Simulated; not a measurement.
# Single-point calculation, with input and output: Ti$_{4}$H$_{3}$O$_{9}$ (part 1 of 2)

Ti$_{4}$H$_{3}$O$_{9}$ (slab, 32 atoms in the cell), computed with DFT PBE+D3(BJ), scalar-relativistic, plane waves, PAW, no spin polarisation.

The structure derives from an entry of the Crystallography Open Database. It belongs to a series of runs on one base structure; here: the whole at its places in the relaxed adsorbed structure. Figures and captions count atoms from 1; the log counts them from 0 in places.

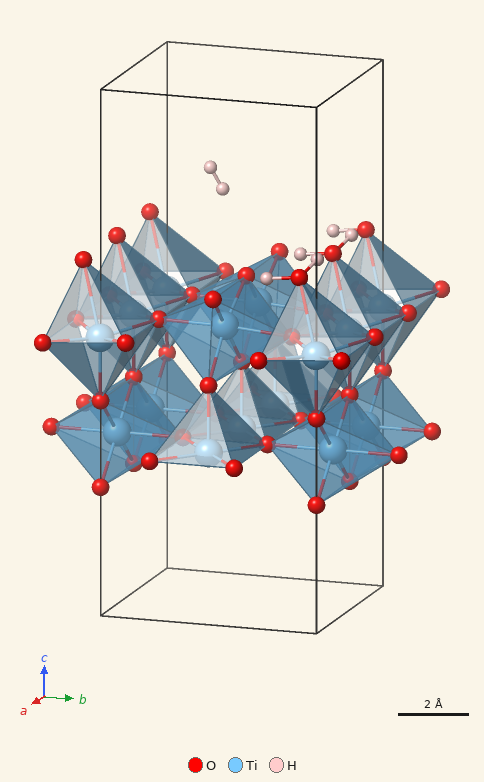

The input geometry (polyhedral view of the cell of the calculation, with the vacuum cut short, seen slightly off an axis; polyhedra are completed across the faces of the cell). An atom can appear more than once, as a periodic image.

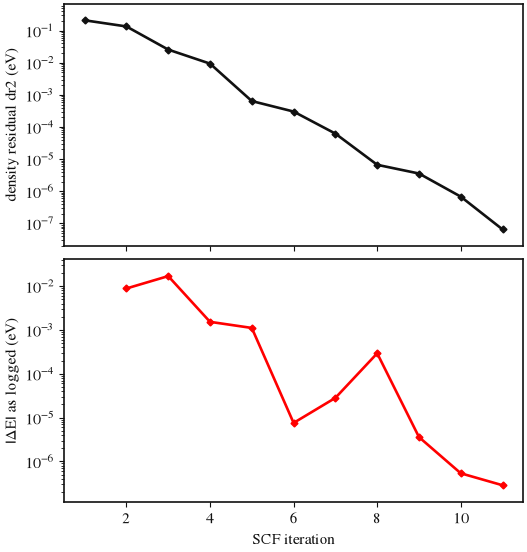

Convergence of the self-consistent field: density residual dr2 and size of the energy change against the SCF iteration. The residual falls at every step.

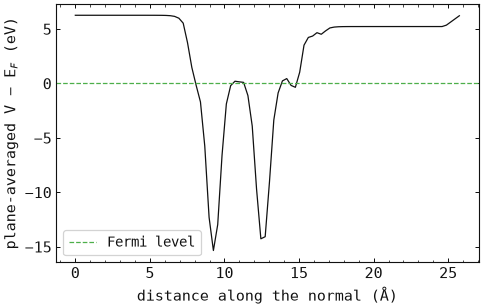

Plane average of the electrostatic potential energy of an electron across the cell, from the Fermi level. The vacuum level lies 5.23 eV above the Fermi level on the upper side and 6.27 eV on the lower.

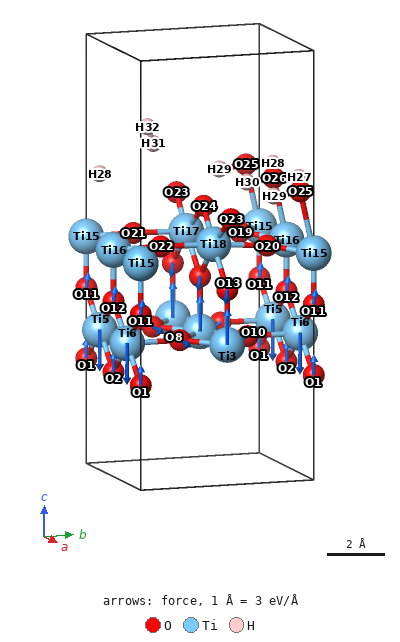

Forces on the atoms as blue arrows (ball-and-stick view of the cell of the calculation, with the vacuum cut short, seen slightly off an axis; atoms are numbered from 1 in the order of the input); the smallest are left out. The largest act on Ti5, Ti6 (4.54 eV/Å); Ti3 (3.97 eV/Å); Ti4 (3.96 eV/Å); O1, O2 (2.25 eV/Å), among others. The geometry is not a stationary point of this energy.

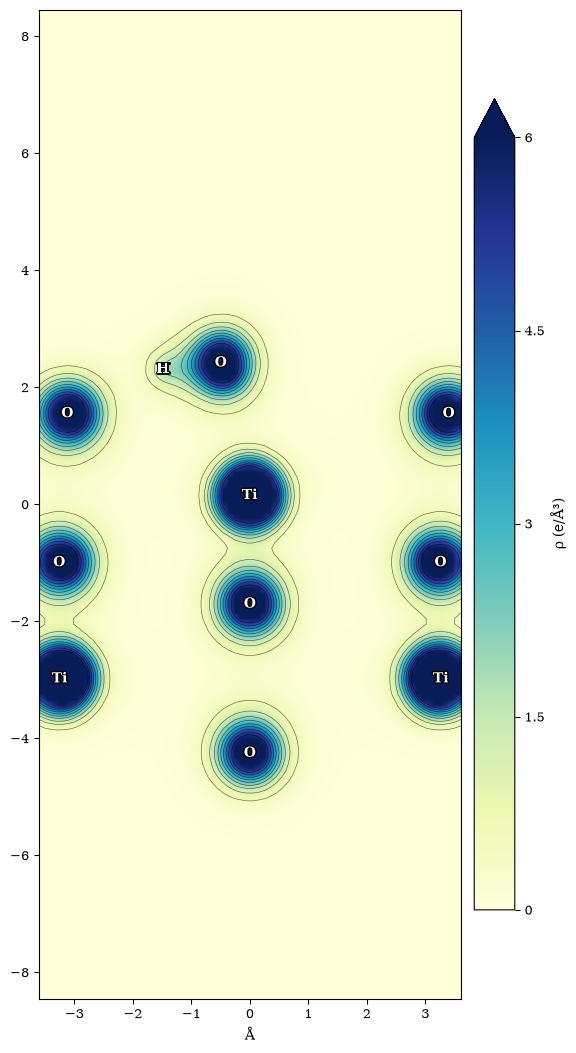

Valence pseudo-density on the (100) plane of the calculation cell, a cut from vacuum to vacuum. The section cuts through O, Ti and H sites. O–H (1.00 Å): ρ is about 3.7 e/Å³ halfway. Ti–O (1.86 Å): the density is about 0.91 e/Å³ at the midpoint. Ti–O (1.98 Å): the density is about 0.69 e/Å³ at the midpoint. The density dies away to nearly zero in the vacuum. The fields are those of the smooth PAW valence density.

The input and output of the run follow.

**Input**
```yaml
crystal:
  lattice:
    - [5.9085268334, 0.0, 0.0]
    - [0.0, 6.5169368715, 0.0]
    - [0.0, 0.0, 26.0383098201]
  atoms:
    - { symbol: O, position: [0.0, 0.0, 0.3072396041] }
    - { symbol: O, position: [0.5, 0.0, 0.3072396041] }
    - { symbol: Ti, position: [0.0, 0.5, 0.3562000891] }
    - { symbol: Ti, position: [0.5, 0.5, 0.3562000891] }
    - { symbol: Ti, position: [0.25, 0.0, 0.3562000891] }
    - { symbol: Ti, position: [0.75, 0.0, 0.3562000891] }
    - { symbol: O, position: [0.25, 0.3043792196, 0.3562000891] }
    - { symbol: O, position: [0.75, 0.3043792196, 0.3562000891] }
    - { symbol: O, position: [0.25, 0.6956207804, 0.3562000891] }
    - { symbol: O, position: [0.75, 0.6956207804, 0.3562000891] }
    - { symbol: O, position: [0.0, 0.0, 0.405160574] }
    - { symbol: O, position: [0.5, 0.0, 0.405160574] }
    - { symbol: O, position: [0.0, 0.5, 0.4323809231] }
    - { symbol: O, position: [0.5, 0.5, 0.4323809231] }
    - { symbol: Ti, position: [0.0036757811, -0.0013633536, 0.4766021051] }
    - { symbol: Ti, position: [0.5037087894, -0.0012028437, 0.4765419593] }
    - { symbol: Ti, position: [0.2509082667, 0.4985959818, 0.4863290793] }
    - { symbol: Ti, position: [0.7506407283, 0.4983553178, 0.4866064937] }
    - { symbol: O, position: [0.2497119379, 0.8090652333, 0.4802669644] }
    - { symbol: O, position: [0.7493113663, 0.8088876655, 0.4802022165] }
    - { symbol: O, position: [0.2507638556, 0.1930182984, 0.4878587841] }
    - { symbol: O, position: [0.7509275803, 0.192988514, 0.4878511802] }
    - { symbol: O, position: [0.0004952136, 0.5209539669, 0.5302845494] }
    - { symbol: O, position: [0.4999305813, 0.5212276243, 0.5301866501] }
    - { symbol: O, position: [0.002984786, -0.0782332442, 0.5631658906] }
    - { symbol: O, position: [0.5046769688, -0.0762497864, 0.5634807265] }
    - { symbol: H, position: [0.8534861966, -0.0409686705, 0.5765246197] }
    - { symbol: H, position: [0.3571262214, -0.035836572, 0.5773463349] }
    - { symbol: H, position: [0.9975590195, 0.7692273, 0.5588058251] }
    - { symbol: H, position: [0.4963205798, 0.7713979715, 0.5593962275] }
    - { symbol: H, position: [0.2087019055, 0.321675374, 0.6085624248] }
    - { symbol: H, position: [0.2435739791, 0.2760096188, 0.6339034565] }
basis:
  ecutwfc: 420
kpoints:
  mp_grid: { grid: [3, 3, 1] }
hamiltonian:
  xc: pbe
  dispersion: d3bj
scf:
  occupations: { method: gaussian, width: 0.05 }
output:
  forces: true
  eigenvalues: true
  write_density: true
  volumetric_format: npy
efield:
  axis: 3
  dipole_correction: true
  ramp_width: 0.04
```

Launch command:
```bash
dft run input.yaml --threads 8 --pin off --max-ram 20480MiB --backend cpu --events-out ev --progress --plain --runs-dir out
```

**What the program printed**
```
Engine: dft, x86_64-unknown-linux-gnu
Pseudopotentials: kind: paw
Pseudopotential: O, paw, valence charge 6, recommended cutoff 420 eV (normal), O.paw
Pseudopotential: Ti, paw, valence charge 12, recommended cutoff 420 eV (normal), Ti.paw
Pseudopotential: H, paw, valence charge 1, recommended cutoff 420 eV (normal), H.paw
Functional definition: PBE
  parameter kappa = 0.804
  parameter beta = 0.06672455060314922
  exchange = pbe_x(kappa = kappa, mu = beta*pi^2/3)
  correlation = pbe_c(beta = beta)
Crystal: 32 atoms, lattice volume = 1002.618 Å³
Basis set: ecut = 420 eV, 19589 PW (Γ), exchange–correlation on 80×90×360 points (8 copies of the dense FFT grid, shifted against one another)
Bands: 137, of which v1, the nominal top of the filled ones, is band 105 counted from 1 (104 counted from 0)
Symmetry: 1 space group operations
Space group: P1 (ITA 1), of the structure as read, at distance tolerance 1.0e-4 Å
k-points: 5 of 9 (time reversal used)
Non-local potential: O, projectors of the file, l = 0: 2, l = 1: 2, l = 2: 1
Non-local potential: Ti, projectors of the file, l = 0: 3, l = 1: 2, l = 2: 3, l = 3: 1
Non-local potential: H, projectors of the file, l = 0: 2, l = 1: 1
PAW form: soft (Blöchl's): semilocal exchange-correlation on the pseudo side does not see the compensation charge
PAW one-centre angular grid: O, 110 points (default); XC on 64 Gauss nodes
PAW one-centre angular grid: Ti, 590 points (default); XC on 64 Gauss nodes
PAW one-centre angular grid: H, 110 points (default); XC on 64 Gauss nodes
Initial density: superposition of atomic densities (neutral atoms: chi_scale 0, normalization atom), corrected by the library's trained network
Initial wavefunctions: pseudopotential atomic-orbital guess
Functional: x = pbe(κ = 0.804, μ = 0.2195149727645171), c = pbe(β = 0.06672455060314922)
SCF iter   1: F=—  HF=-30341.503767 eV  |F-HF|=—  |Δ(HF+E_count)|=         —  Δρ=3.54e-3  dr2=2.10e-1  ethr=1.77e-3  p=0.326 e·Å  D=5.89e-2 V/Å  ΔV_dip=-1.53 eV  dr2_dipole=1.85e-5  V_vac-E_F(+/−)=4.71/6.24 eV  ⟨swp⟩=5.8  Hψ=2840  notcnv=0  defer=26
efield: sawtooth ramp at fractional position 0.9506 (placed from the atoms, in the widest stretch of the axis that holds none; the zero of the levels goes with the place), width 0.0400; the density the first Hamiltonian is built on has a dipole p = 0.326 e·Å; the dipole correction subtracts the counter field D = 5.89e-2 V/Å, which shifts the + side's vacuum level by -1.53 eV against the − side's; the planar-averaged density in the ramp window peaks in size at 1.4e-6 e/Å³
preconditioner: auto → Resta (q_TF=auto, 2.103 Å⁻¹)  ε∞=3.0  [insulator: Δε(μ)=1.627 eV  Ē_g=9.995 eV  σ=0.050 eV  W_gap=1.00  n_scr=142 (ndim 8)  ℏωp=14.2 eV  f_vac=0.665  D(μ)=0.00/eV (n_scr^D=0)  ε∞_Penn≈3.0  vacuum switching on, ρ_ref=7.2e-3 e/Å³]
SCF iter   2: F=—  HF=-30341.494949 eV  |F-HF|=—  |Δ(HF+E_count)|=   8.82e-3  Δρ=3.51e-3  dr2=1.35e-1  ethr=9.98e-5  p=0.305 e·Å  D=5.51e-2 V/Å  ΔV_dip=-1.44 eV  dr2_dipole=9.62e-3  V_vac-E_F(+/−)=4.85/6.29 eV  ⟨swp⟩=2.0  Hψ=1130  notcnv=0  defer=125
SCF iter   3: F=—  HF=-30341.478021 eV  |F-HF|=—  |Δ(HF+E_count)|=   1.69e-2  Δρ=1.31e-3  dr2=2.57e-2  ethr=6.42e-5  p=0.272 e·Å  D=4.91e-2 V/Å  ΔV_dip=-1.28 eV  dr2_dipole=3.36e-6  V_vac-E_F(+/−)=5.00/6.27 eV  ⟨swp⟩=2.0  Hψ=894  notcnv=0  defer=125
SCF iter   4: F=—  HF=-30341.476496 eV  |F-HF|=—  |Δ(HF+E_count)|=   1.53e-3  Δρ=8.95e-4  dr2=9.40e-3  ethr=1.22e-5  p=0.254 e·Å  D=4.58e-2 V/Å  ΔV_dip=-1.19 eV  dr2_dipole=6.99e-4  V_vac-E_F(+/−)=5.09/6.28 eV  ⟨swp⟩=2.0  Hψ=1075  notcnv=0  defer=109
SCF iter   5: F=—  HF=-30341.475388 eV  |F-HF|=—  |Δ(HF+E_count)|=   1.11e-3  Δρ=2.31e-4  dr2=6.43e-4  ethr=4.47e-6  p=0.233 e·Å  D=4.20e-2 V/Å  ΔV_dip=-1.09 eV  dr2_dipole=1.24e-5  V_vac-E_F(+/−)=5.18/6.28 eV  ⟨swp⟩=2.0  Hψ=843  notcnv=0  defer=109
SCF iter   6: F=—  HF=-30341.475396 eV  |F-HF|=—  |Δ(HF+E_count)|=   7.56e-6  Δρ=1.71e-4  dr2=3.03e-4  ethr=3.06e-7  p=0.226 e·Å  D=4.09e-2 V/Å  ΔV_dip=-1.06 eV  dr2_dipole=9.70e-6  V_vac-E_F(+/−)=5.21/6.27 eV  ⟨swp⟩=2.0  Hψ=821  notcnv=0  defer=109
SCF iter   7: F=—  HF=-30341.475368 eV  |F-HF|=—  |Δ(HF+E_count)|=   2.82e-5  Δρ=7.46e-5  dr2=6.23e-5  ethr=1.44e-7  p=0.223 e·Å  D=4.02e-2 V/Å  ΔV_dip=-1.05 eV  dr2_dipole=2.52e-6  V_vac-E_F(+/−)=5.22/6.27 eV  ⟨swp⟩=2.0  Hψ=821  notcnv=0  defer=109
SCF iter   8: F=—  HF=-30341.475661 eV  |F-HF|=—  |Δ(HF+E_count)|=   2.93e-4  Δρ=3.10e-5  dr2=6.67e-6  ethr=2.97e-8  p=0.221 e·Å  D=3.99e-2 V/Å  ΔV_dip=-1.04 eV  dr2_dipole=6.05e-9  V_vac-E_F(+/−)=5.23/6.27 eV  ⟨swp⟩=2.6  Hψ=980  notcnv=0  defer=109
SCF iter   9: F=—  HF=-30341.475664 eV  |F-HF|=—  |Δ(HF+E_count)|=   3.59e-6  Δρ=1.79e-5  dr2=3.57e-6  ethr=3.18e-9  p=0.221 e·Å  D=3.98e-2 V/Å  ΔV_dip=-1.04 eV  dr2_dipole=1.11e-7  V_vac-E_F(+/−)=5.23/6.27 eV  ⟨swp⟩=3.0  Hψ=911  notcnv=0  defer=109
SCF iter  10: F=—  HF=-30341.475665 eV  |F-HF|=—  |Δ(HF+E_count)|=   5.36e-7  Δρ=8.93e-6  dr2=6.80e-7  ethr=1.70e-9  p=0.220 e·Å  D=3.98e-2 V/Å  ΔV_dip=-1.04 eV  dr2_dipole=6.72e-10  V_vac-E_F(+/−)=5.23/6.27 eV  ⟨swp⟩=2.0  Hψ=858  notcnv=0  defer=109
SCF iter  11: F=-30341.475665 eV  HF=-30341.475665 eV  |F-HF|=1.19e-7  |Δ(HF+E_count)|=   2.86e-7  Δρ=2.98e-6  dr2=6.49e-8  ethr=4.76e-11  p=0.220 e·Å  D=3.98e-2 V/Å  ΔV_dip=-1.04 eV  dr2_dipole=2.68e-10  V_vac-E_F(+/−)=5.23/6.27 eV  ⟨swp⟩=12.0  Hψ=3634  notcnv=0
SCF 1 converged in 11 iterations: F = -30341.475665 eV  dr2 = 6.49e-8
  greatest PAW one-centre occupation: 0.999 electrons in one spin orbital (limit 2), on the Ti atom at site 14 (counted from 0), in its partial waves of l = 0
SCF converged after 11 iterations
Free energy (F): -30341.475665 eV
Harris-Foulkes:  -30341.475665 eV  (|F-HF|=1.19e-7)
Internal energy: -30341.475665 eV  (E = F + TS)
E sigma→0 (E₀):  -30341.475665 eV
Fermi energy:    -1.444543 eV
Dipole field:    D = 0.039765 V/Å  (p = 0.220332 e·Å, saw-weighted, corrected)
Work function:   Φ+ = 5.2297 eV   Φ− = 6.2652 eV
Levels:          The Fermi level and band energies are counted from a zero that moves with the ramp; work functions are not
```

Cost: the PBE+D3(BJ) single point behind this (32 atoms in its input) took 20 s (wall time) on 8 threads of Intel Xeon Platinum 8488C (Sapphire Rapids), with a peak memory of 3.1 GiB. The host was shared, so the time is rough. The program was a development build.
